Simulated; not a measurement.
Single-point calculation, with input and output: Ti2O (charge −0.25)

Ti2O (P-3m1, 3 atoms in the cell, total charge −0.25), computed with DFT r2SCAN, scalar-relativistic, plane waves, PAW, no spin polarisation.

The structure derives from an entry of the Crystallography Open Database. Figures and captions count atoms from 1; the log counts them from 0 in places.

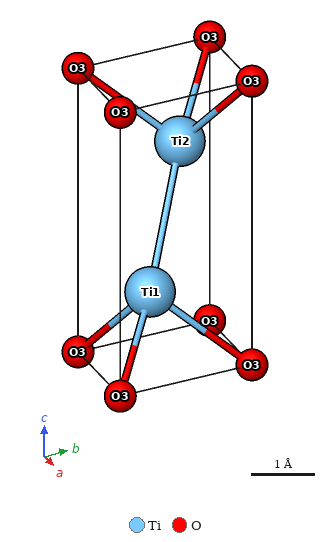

**Figure 1.** The input geometry (ball-and-stick view of the cell of the calculation, seen slightly off an axis; atoms are numbered from 1 in the order of the input).

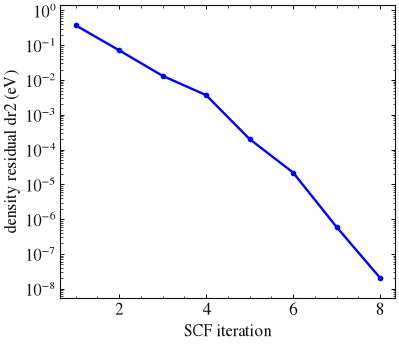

**Figure 2.** Convergence of the self-consistent field: density residual dr2 against the SCF iteration. The residual falls at every step.

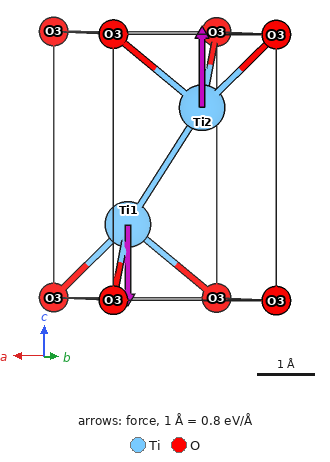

**Figure 3.** Forces on the atoms as pink arrows (ball-and-stick view of the cell of the calculation, seen at an oblique angle; atoms are numbered from 1 in the order of the input). The largest act on Ti1, Ti2 (1.17 eV/Å). The geometry is not a stationary point of this energy.

The input and output of the run follow.

Input:
```yaml
crystal:
  lattice:
    - [2.9194, 0.0, 0.0]
    - [-1.4597, 2.5282745638, 0.0]
    - [0.0, 0.0, 4.713]
  atoms:
    - { symbol: Ti, position: [0.6666666667, 0.3333333333, 0.27874] }
    - { symbol: Ti, position: [0.3333333333, 0.6666666667, 0.72126] }
    - { symbol: O, position: [0.0, 0.0, 0.0] }
total_charge: -0.25
basis:
  ecutwfc: 500
  fft_grid_basis: typed
kpoints:
  mp_grid: { grid: [12, 12, 6] }
hamiltonian:
  xc: r2scan
  pseudopotentials: { kind: paw }
scf:
  occupations: { method: gaussian, width: 0.05 }
output:
  forces: true
  stress: true
  eigenvalues: true
  bader: true
  write_density: true
  volumetric_format: npy
```

Run as:
```bash
dft run input.yaml --threads 2 --pin off --max-ram 4096MiB --backend cpu --events-out ev --progress --plain --runs-dir out
```

What the program printed:
```
Engine: dft, aarch64-unknown-linux-gnu
Pseudopotentials: kind: paw
Pseudopotential: Ti, paw, valence charge 12, recommended cutoff 500 eV (meta_gga), Ti.paw
Pseudopotential: O, paw, valence charge 6, recommended cutoff 500 eV (meta_gga), O.paw
Functional definition: r2SCAN
  parameter k0 = 0.174
  parameter k1 = 0.065
  parameter a1 = 4.9479
  exchange = r2scan_x(k0 = k0, k1 = k1, a1 = a1)
  correlation = r2scan_c
Crystal: 3 atoms, lattice volume = 34.787 Å³
Basis set: ecut = 500 eV, 881 PW (Γ), exchange–correlation on 96×96×144 points (64 copies of the dense FFT grid, shifted against one another)
Bands: 20, of which v1, the nominal top of the filled ones, is band 15 counted from 1 (14 counted from 0)
Symmetry: 12 space group operations
Space group: P-3m1 (ITA 164), of the structure as read, at distance tolerance 3.3e-5 Å
k-points: 100 of 864
Non-local potential: Ti, projectors of the file, l = 0: 3, l = 1: 2, l = 2: 3, l = 3: 1
Non-local potential: O, projectors of the file, l = 0: 2, l = 1: 2, l = 2: 1
PAW form: soft (Blöchl's): semilocal exchange-correlation on the pseudo side does not see the compensation charge
PAW frozen core: Ti, regenerated for the run's functional (the file was generated under x = pbe(κ = 0.804, μ = 0.2195149727645171), c = pbe(β = 0.06672455060314922))
PAW frozen core: O, regenerated for the run's functional (the file was generated under x = pbe(κ = 0.804, μ = 0.2195149727645171), c = pbe(β = 0.06672455060314922))
PAW one-centre angular grid: Ti, 590 points (default); XC on 160 Gauss nodes
PAW one-centre angular grid: O, 302 points (default); XC on 160 Gauss nodes
Initial density: superposition of atomic densities (neutral atoms scaled as one to the charged cell's electrons: chi_scale 0, normalization atom), corrected by the library's trained network
Initial wavefunctions: pseudopotential atomic-orbital guess
Functional: x = r2scan, c = r2scan; τ floored in thin density (d = 2e-4 eV/Å³)
SCF iter   1: F=—  HF=-5576.439510 eV  |F-HF|=—  |Δ(HF+E_count)|=         —  Δρ=3.34e-2  dr2=3.75e-1  dr2_τ=1.06e-1  ethr=1.77e-3  ⟨swp⟩=4.3  Hψ=7490  notcnv=0
preconditioner: auto → none  [metal: Δε(μ)=0.035 eV  Ē_g=9.218 eV  σ=0.050 eV  W_gap=0.36  n_scr=8 (ndim 8)  ℏωp=23.8 eV  f_vac=0.000  D(μ)=0.75/eV (n_scr^D=2)  sad-step TF]
SCF iter   2: F=—  HF=-5576.502372 eV  |F-HF|=—  |Δ(HF+E_count)|=   6.29e-2  Δρ=1.23e-2  dr2=7.17e-2  dr2_τ=3.10e-3  ethr=1.24e-3  ⟨swp⟩=3.0  Hψ=4509  notcnv=0  defer=64
SCF iter   3: F=—  HF=-5576.496158 eV  |F-HF|=—  |Δ(HF+E_count)|=   6.21e-3  Δρ=4.49e-3  dr2=1.32e-2  dr2_τ=7.85e-4  ethr=2.37e-4  ⟨swp⟩=2.0  Hψ=3358  notcnv=0  defer=64
SCF iter   4: F=—  HF=-5576.494656 eV  |F-HF|=—  |Δ(HF+E_count)|=   1.50e-3  Δρ=3.32e-3  dr2=3.68e-3  dr2_τ=4.64e-4  ethr=4.35e-5  ⟨swp⟩=2.0  Hψ=3590  notcnv=0  defer=63
SCF iter   5: F=—  HF=-5576.494539 eV  |F-HF|=—  |Δ(HF+E_count)|=   1.17e-4  Δρ=7.56e-4  dr2=2.01e-4  dr2_τ=4.66e-5  ethr=1.22e-5  ⟨swp⟩=2.0  Hψ=3074  notcnv=0  defer=63
SCF iter   6: F=—  HF=-5576.494685 eV  |F-HF|=—  |Δ(HF+E_count)|=   1.47e-4  Δρ=3.26e-4  dr2=2.19e-5  dr2_τ=2.05e-6  ethr=6.63e-7  ⟨swp⟩=2.3  Hψ=3022  notcnv=0  defer=63
SCF iter   7: F=—  HF=-5576.494729 eV  |F-HF|=—  |Δ(HF+E_count)|=   4.41e-5  Δρ=4.20e-5  dr2=5.95e-7  dr2_τ=8.21e-8  ethr=7.24e-8  ⟨swp⟩=2.4  Hψ=3241  notcnv=0  defer=63
SCF iter   8: F=-5576.494730 eV  HF=-5576.494730 eV  |F-HF|=1.15e-8  |Δ(HF+E_count)|=   4.48e-7  Δρ=6.87e-6  dr2=2.05e-8  dr2_τ=1.21e-9  ethr=3.31e-10  ⟨swp⟩=7.1  Hψ=8226  notcnv=0
SCF 1 converged in 8 iterations: F = -5576.494730 eV  dr2 = 2.05e-8
  greatest PAW one-centre occupation: 1.002 electrons in one spin orbital (limit 2), on the Ti atom at site 1 (counted from 0), in its partial waves of l = 1
SCF converged after 8 iterations
Free energy (F): -5576.494730 eV
Harris-Foulkes:  -5576.494730 eV  (|F-HF|=1.15e-8)
Internal energy: -5576.493709 eV  (E = F + TS)
E sigma→0 (E₀):  -5576.494219 eV
Entropy (-TS):   -0.001021 eV (-0.340 meV/atom)
Fermi energy:    16.628413 eV
--- Per-component energies (eV) ---
  E_band       = -260.365827
  E_kinetic    = 734.394841
  E_local      = -1665.650869  (includes V_loc(G=0)·N_el)
  E_nonlocal   = 63.241685
  E_hartree    = 680.739682
  E_xc         = -264.961042
  E_vxc        = -379.136201  (∫ρ·V_xc dr)
  E_paw        = -2275.365117  (= ΣΔE_a)
  E_vpaw       = -399.830706  (= ΣTr[D̂ρ^β])
  E_aug_tail   = 0.001206  (compensation charges beyond the density's cutoff)
  E_vtau       = 25.133097  (kinetic-family band-sum trace: ∫τ·v_τ [+ j·A + Jᵃ·Aᵃ] dr)
  E_ewald      = -2848.355238
  E_core_change = -0.538855  (= ΣΔE_core)
  E_smearing   = -0.001021  (= −TS)
  E_closure    = -0.000000  (closes the sum)
  E_deformation_potential = -6.340086  (in the stress; not in F)
  Σ components = -5576.494730   (vs F -5576.494730, Δ=0.00e0)
--- Forces (eV/Å), atoms counted from 1 ---
  atom   1  Ti    -0.00000000     0.00000000    -1.17407272
  atom   2  Ti     0.00000000    -0.00000000     1.17407272
  atom   3  O     -0.00000000    -0.00000000     0.00000000
  max |Σ_I F_I| component: 4.63e-18 eV/Å
--- Stress (GPa, compression-positive) ---
       -1.919857      -0.000000      -0.000000
        0.000000      -1.919857      -0.000000
       -0.000000       0.000000       6.378942
  P = ⅓ Tr σ = 0.8464 GPa (8.464 kbar)
--- Band table (eV; the first three rows and the last of 100) ---
  k-point 0: bands = ["-43.2291", "-43.0391", "-18.9551", "-18.1329", "-18.1329", "-18.0204", "-18.0043", "-18.0043", "-6.3527", "8.1053", "9.9434", "9.9434", "12.0609", "15.6257", "16.6943", "16.7978", "16.7978", "17.2672", "17.2672", "17.8023"]
  k-point 1: bands = ["-43.2220", "-43.0464", "-18.9020", "-18.1300", "-18.1300", "-18.0813", "-18.0073", "-18.0073", "-6.3328", "7.9568", "9.9207", "9.9207", "12.4134", "15.3414", "16.7332", "16.7332", "17.0008", "17.3127", "17.3127", "18.0763"]
  k-point 2: bands = ["-43.2056", "-43.0633", "-18.7616", "-18.2372", "-18.1236", "-18.1236", "-18.0137", "-18.0137", "-6.2931", "7.6986", "9.8763", "9.8763", "13.2367", "14.8222", "16.5114", "16.5114", "17.4754", "17.8318", "17.8318", "18.4484"]
  k-point 99: bands = ["-43.0373", "-43.0373", "-18.6721", "-18.6721", "-18.5522", "-18.4403", "-18.1138", "-18.1138", "-5.8032", "8.1430", "8.1430", "8.8669", "14.4143", "15.1896", "15.1896", "17.7706", "17.7706", "18.1004", "19.2258", "19.2258"]
--- Bader charges: 3 sites ---
  site symbol  charge [e]  shift [e]
     0     Ti      0.6126     0.0003
     1     Ti      0.6126     0.0003
     2      O     -1.4752     0.0006
  estimated error of the sums over rays = 6.4e-4 e
```

Results in brief:

```tsv
quantity	value
outcome	converged
space group (tolerance 0.01 Å)	P-3m1 (164)
electrons treated	30.250
free energy	−5576.4947 eV
Fermi energy	16.628 eV
gap on the k-point mesh	none (metallic)
pressure	0.85 GPa
largest force (length of the vector)	1.174 eV/Å
hardware	2 threads of Arm Neoverse N1, 98 GiB of memory available, shared host
wall time	43 s (CPU time 83 s)
peak memory	0.45 GiB
```
